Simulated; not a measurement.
**TiO: 8 runs along one coordinate**

System: TiO (P-62m, 6 atoms in the cell).
Method: DFT PBE+U, scalar-relativistic, plane waves, PAW, PAW set soft_1, Ueff = 4 eV on Ti d, no spin polarisation.

The 8 runs differ only in the geometry, by a shift of atoms along one path in a fixed cell. The shift s is measured from run 5: O5 moves along the Cartesian direction (−1.00, 0.00, 0.00), and O4 and O6 with it in fixed proportion. The structure derives from a Materials Project entry.

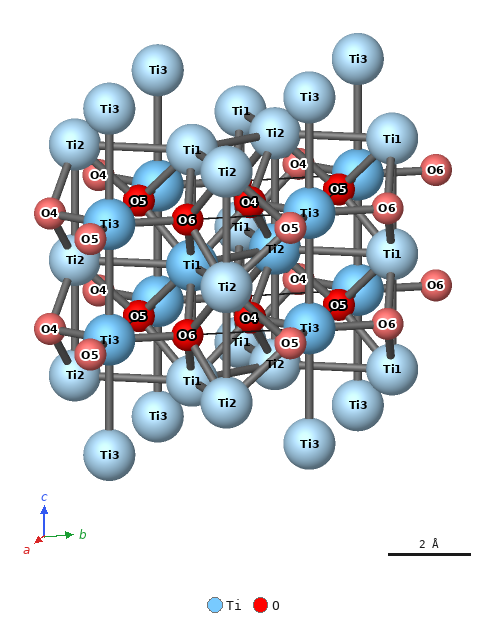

Figure 1. The structure of run 5 (ball-and-stick view of the cell of the calculation, seen slightly off an axis; neighbours outside the cell are drawn fainter; atoms are numbered from 1 in the order of the input).

## Input of run 5
```yaml
crystal:
  lattice:
    - [5.0987423184, 0.0, 0.0]
    - [-2.5493711592, 4.415640375, 0.0]
    - [0.0, 0.0, 2.8711017995]
  atoms:
    - { symbol: Ti, position: [0.6666666667, 0.3333333333, 0.5] }
    - { symbol: Ti, position: [0.3333333333, 0.6666666667, 0.5] }
    - { symbol: Ti, position: [0.0, 0.0, 0.0] }
    - { symbol: O, position: [0.6094176845, 0.6094176845, 0.0] }
    - { symbol: O, position: [0.3905823155, 0.0, 0.0] }
    - { symbol: O, position: [0.0, 0.3905823155, 0.0] }
basis:
  ecutwfc: 520.0
kpoints:
  mp_grid: { grid: [9, 9, 14] }
hamiltonian:
  xc: pbe
  pseudopotentials: { kind: paw, paw: { folder: soft_1 } }
  hubbard: { sites: [{ species: Ti, l: d, u_eff: 4.0 }] }
scf:
  occupations: { method: gaussian, width: 0.15 }
output:
  forces: true
  stress: true
  eigenvalues: true
```

Command:
```bash
dft run input.yaml --threads 4 --pin off --max-ram 8192MiB --backend cpu --events-out ev --progress --plain --runs-dir out
```

Lattice vectors (Å) and fractional positions of run 5:
```
   5.098742    0.000000    0.000000
  -2.549371    4.415640    0.000000
   0.000000    0.000000    2.871102
Ti  0.666667  0.333333  0.500000
Ti  0.333333  0.666667  0.500000
Ti  0.000000  0.000000  0.000000
O   0.609418  0.609418  0.000000
O   0.390582  0.000000  0.000000
O   0.000000  0.390582  0.000000
```

Run 4 differs from it as follows:
```diff
-    - { symbol: O, position: [0.6094176845, 0.6094176845, 0.0] }
-    - { symbol: O, position: [0.3905823155, 0.0, 0.0] }
-    - { symbol: O, position: [0.0, 0.3905823155, 0.0] }
+    - { symbol: O, position: [0.5977284651, 0.5977284651, 0.0] }
+    - { symbol: O, position: [0.4022715349, 0.0, 0.0] }
+    - { symbol: O, position: [0.0, 0.4022715349, 0.0] }
```

## Results, with one run withheld

```csv
run,shift s of O5 (Å),"free energy per atom, from the lowest run given (meV)",pressure (GPa),force along the path (eV/Å)
1,−0.2386,121.85,−0.15,4.571
2,−0.1790,77.76,−0.91,4.229
3,−0.1193,39.35,−1.25,3.410
4,−0.0596,?,?,?
5,0.0000,0.00,0.00,0.167
6,0.0597,10.49,2.00,−2.392
7,0.1193,50.05,5.24,−5.714
8,0.1789,127.11,10.00,−9.975
```

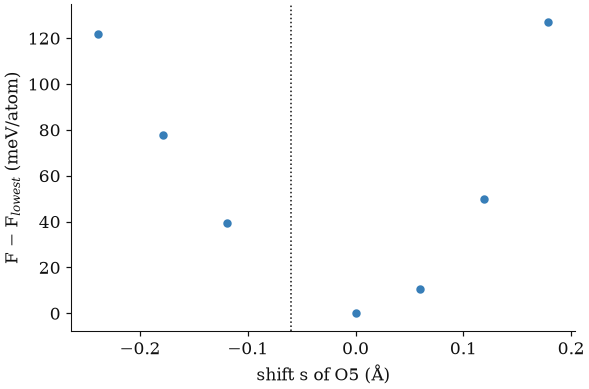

Figure 2. Free energy per atom of the runs given; the dotted line marks run 4.

What should run 4 give?

A cubic polynomial in the coordinate, fitted to the 7 runs given, misses them by at most 0.88 meV per atom. With x = s + 0.0256, it reads F = 1.808 − 176.64 x + 2850.5 x² + 4886.7 x³ (meV per atom). At run 4 it gives 10.92 meV per atom, and the run itself gives 11.62. The slope of the fit gives a force −dF/ds of 2.121 eV/Å along the path (summed over the atoms that move), and the printed forces give 2.073 eV/Å. The fit has its minimum at s = 0.0032 Å. So low a polynomial doesn't follow these energies more closely.

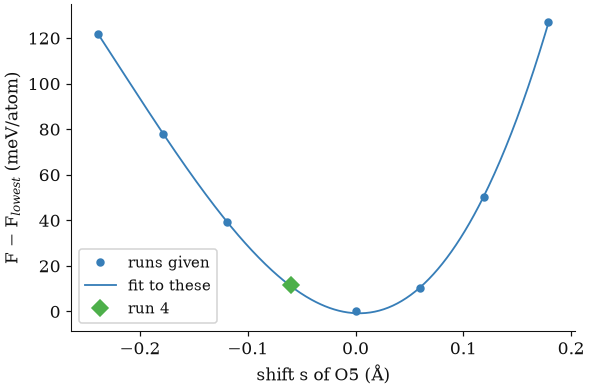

Figure 3. The fit and the withheld run.

## Output, shortened to warnings, some set-up lines, iterations and results (run 4)
```
Basis set: ecut = 520 eV, 1763 PW (Γ), exchange–correlation on 80×80×48 points (8 copies of the dense FFT grid, shifted against one another)
Symmetry: 12 space group operations
k-points: 96 of 1134 (time reversal used)
Initial density: superposition of atomic densities (chi_scale 0.1, normalization cell, long waves of neutral atoms under a Hubbard term (reshape's long-wave potential 0.03 eV rms, cloud 2.26 Å wide))
[...]
SCF iter   1: F=—  HF=-9197.714062 eV  |F-HF|=—  |Δ(HF+E_count)|=         —  Δρ=9.32e-2  dr2=1.11e1  ethr=3.10e-3  ⟨swp⟩=4.7  Hψ=10422  notcnv=0
SCF iter   2: F=—  HF=-9197.678149 eV  |F-HF|=—  |Δ(HF+E_count)|=   3.59e-2  Δρ=6.47e-2  dr2=3.00e0  ethr=3.10e-3  ⟨swp⟩=3.5  Hψ=7231  notcnv=0  defer=38
SCF iter   3: F=—  HF=-9197.570218 eV  |F-HF|=—  |Δ(HF+E_count)|=   1.08e-1  Δρ=2.42e-2  dr2=3.32e-1  ethr=3.10e-3  ⟨swp⟩=2.4  Hψ=4611  notcnv=0  defer=60
SCF iter   4: F=—  HF=-9197.765820 eV  |F-HF|=—  |Δ(HF+E_count)|=   1.96e-1  Δρ=1.74e-2  dr2=1.74e-1  ethr=6.15e-4  ⟨swp⟩=3.1  Hψ=6505  notcnv=0  defer=62
SCF iter   5: F=—  HF=-9197.737888 eV  |F-HF|=—  |Δ(HF+E_count)|=   2.79e-2  Δρ=5.30e-3  dr2=1.55e-2  ethr=3.22e-4  ⟨swp⟩=2.6  Hψ=5937  notcnv=0  defer=70
SCF iter   6: F=—  HF=-9197.742910 eV  |F-HF|=—  |Δ(HF+E_count)|=   5.02e-3  Δρ=4.35e-3  dr2=1.81e-2  ethr=2.88e-5  ⟨swp⟩=2.3  Hψ=6097  notcnv=0  defer=71
SCF iter   7: F=—  HF=-9197.741019 eV  |F-HF|=—  |Δ(HF+E_count)|=   1.89e-3  Δρ=1.62e-3  dr2=2.31e-3  ethr=2.88e-5  ⟨swp⟩=2.0  Hψ=3505  notcnv=0  defer=71
SCF iter   8: F=—  HF=-9197.740719 eV  |F-HF|=—  |Δ(HF+E_count)|=   3.00e-4  Δρ=2.62e-4  dr2=4.47e-5  ethr=4.28e-6  ⟨swp⟩=2.1  Hψ=3939  notcnv=0  defer=70
SCF iter   9: F=—  HF=-9197.740729 eV  |F-HF|=—  |Δ(HF+E_count)|=   1.01e-5  Δρ=5.62e-5  dr2=2.62e-6  ethr=8.28e-8  ⟨swp⟩=2.4  Hψ=5423  notcnv=0  defer=67
SCF iter  10: F=—  HF=-9197.740729 eV  |F-HF|=—  |Δ(HF+E_count)|=   2.21e-7  Δρ=1.88e-5  dr2=2.62e-7  ethr=4.85e-9  ⟨swp⟩=2.0  Hψ=4046  notcnv=0  defer=67
SCF iter  11: F=-9197.740729 eV  HF=-9197.740729 eV  |F-HF|=4.75e-9  |Δ(HF+E_count)|=   3.58e-9  Δρ=3.75e-6  dr2=1.01e-8  ethr=1.85e-10  ⟨swp⟩=8.8  Hψ=12888  notcnv=0
SCF 1 converged in 11 iterations: F = -9197.740729 eV  dr2 = 1.01e-8
SCF converged after 11 iterations
Free energy (F): -9197.740729 eV
Harris-Foulkes:  -9197.740729 eV  (|F-HF|=4.75e-9)
Internal energy: -9197.733981 eV  (E = F + TS)
E sigma→0 (E₀):  -9197.737355 eV
Entropy (-TS):   -0.006748 eV (-1.125 meV/atom)
Fermi energy:    15.509819 eV
--- Per-component energies (eV) ---
  E_band       = -403.750958
  E_kinetic    = 1348.440133
  E_local      = -3272.015017  (includes V_loc(G=0)·N_el)
  E_nonlocal   = 336.775145
  E_hartree    = 1268.140967
  E_xc         = -565.387582
  E_vxc        = -713.628055  (∫ρ·V_xc dr)
  E_hubbard    = 11.135862  (on-site DFT+U / exact-exchange correction)
  E_vhub       = 6.258440  (the Hubbard potential's part of the band-sum identity)
  E_paw        = -3611.939814  (= ΣΔE_a)
  E_vpaw       = -645.864333  (= ΣTr[D̂ρ^β])
  E_aug_tail   = 0.000536  (compensation charges beyond the density's cutoff)
  E_ewald      = -4712.884211
  E_smearing   = -0.006748  (= −TS)
  E_closure    = 0.000000  (closes the sum)
  Σ components = -9197.740729   (vs F -9197.740729, Δ=0.00e0)
--- Forces (eV/Å), atoms counted from 1 ---
  atom   1  Ti     0.00000000     0.00000000     0.00000000
  atom   2  Ti     0.00000000    -0.00000000     0.00000000
  atom   3  Ti    -0.00000000     0.00000000     0.00000000
  atom   4  O      0.34546068     0.59835545     0.00000000
  atom   5  O     -0.69092136    -0.00000000     0.00000000
  atom   6  O      0.34546068    -0.59835545     0.00000000
  max |Σ_I F_I| component: 5.55e-17 eV/Å
--- Stress (GPa, compression-positive) ---
       -3.090769       0.000000       0.000000
        0.000000      -3.090769       0.000000
        0.000000       0.000000       3.133551
  P = ⅓ Tr σ = -1.0160 GPa (-10.160 kbar)
Occupation matrices written to [file]
```

Cost: 8 timed runs behind this (PBE+U single point; inputs of 6 atoms) took 11 to 13 s of wall time each (median 12 s), on 4 threads of Arm Neoverse V1. The hosts were shared with other jobs. The program was a development build.
